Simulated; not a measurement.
## GeH₃F: single-point calculation

System: GeH₃F.
Method: RKS r2SCAN-D4/def2-TZVPP.

The geometry comes from this level: PBE0-D4/def2-TZVP.

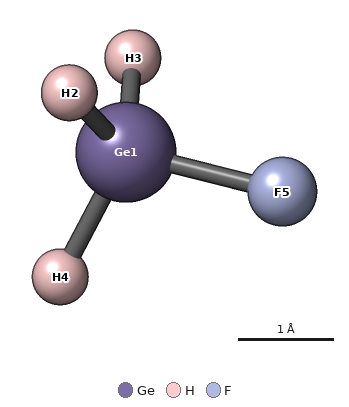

The structure as given in the input (ball-and-stick view, seen at a tilt; atoms are numbered from 1 in the order of the input). Sticks mark near contacts. Bond lengths as drawn: F–Ge 1.74 Å and Ge–H 1.53 Å.

**Results in brief**

| quantity | value |
| --- | --- |
| outcome | converged |
| total energy | −59284.4898 eV |
| mean-field energy | −59284.4790 eV |
| dispersion energy | −0.0108 eV |
| SCF solution under orbital rotations | stable |
| hardware | 4 threads of Arm Neoverse V2, 23 GiB of memory available, shared host |
| wall time | 1.1 s (CPU time 3.3 s) |
| peak memory | 0.4 GiB |

**Input**
```yaml
crystal:
  periodic: [false, false, false]
  atoms:
    - {symbol: Ge, position_ang: [-0.745694, -0.905351, -0.443206]}
    - {symbol: H, position_ang: [-0.135686, -0.380865, -1.748383]}
    - {symbol: H, position_ang: [-1.369576, -2.296499, -0.604851]}
    - {symbol: H, position_ang: [-1.710081, 0.098947, 0.198678]}
    - {symbol: F, position_ang: [0.578323, -1.091630, 0.673296]}
basis:
  gaussian: {orbitals: def2-TZVPP}
hamiltonian: {xc: r2scan, dispersion: d4}
```

Launched with:
```bash
dft run in.yaml --threads 4 --pin off --events-out ev --progress --plain --max-ram 9574MiB
```

**What the program printed**
```
Functional definition: r2SCAN
  name "r2SCAN"
  cite "Furness, Kaplan, Ning, Perdew & Sun, J. Phys. Chem. Lett. 11, 8208 (2020) doi:10.1021/acs.jpclett.0c02405"
  cite "Furness, Kaplan, Ning, Perdew & Sun, J. Phys. Chem. Lett. 11, 9248 (2020) doi:10.1021/acs.jpclett.0c03077"
  parent r2scan
  parameter k0 = 0.174
  parameter k1 = 0.065
  parameter a1 = 4.9479
  exchange = r2scan_x(k0 = k0, k1 = k1, a1 = a1)
  correlation = r2scan_c
691 factors; their error is unknown
mean field evaluation 1: about -59282.5236 eV, gradient 3.9e1 eV
mean field evaluation 2: about -59275.1663 eV, gradient 8.2e1 eV
mean field evaluation 4: about -59284.4807 eV, gradient 3.0e0 eV
mean field evaluation 8: about -59284.4789 eV, gradient 1.3e-2 eV
mean field -59284.47894308 eV, -2178.6644166949 hartree, gradient 2.2e-5 eV, S^2 0.000000; 0 other end points of the search recorded, 0 dependent functions left out
reference -59284.47895178 eV, -2178.6644170147 hartree; 22, 22 occupied and 99, 99 virtual orbitals, 691 factors
Total energy: -59284.48977257 eV, -2178.6648146714 hartree
```
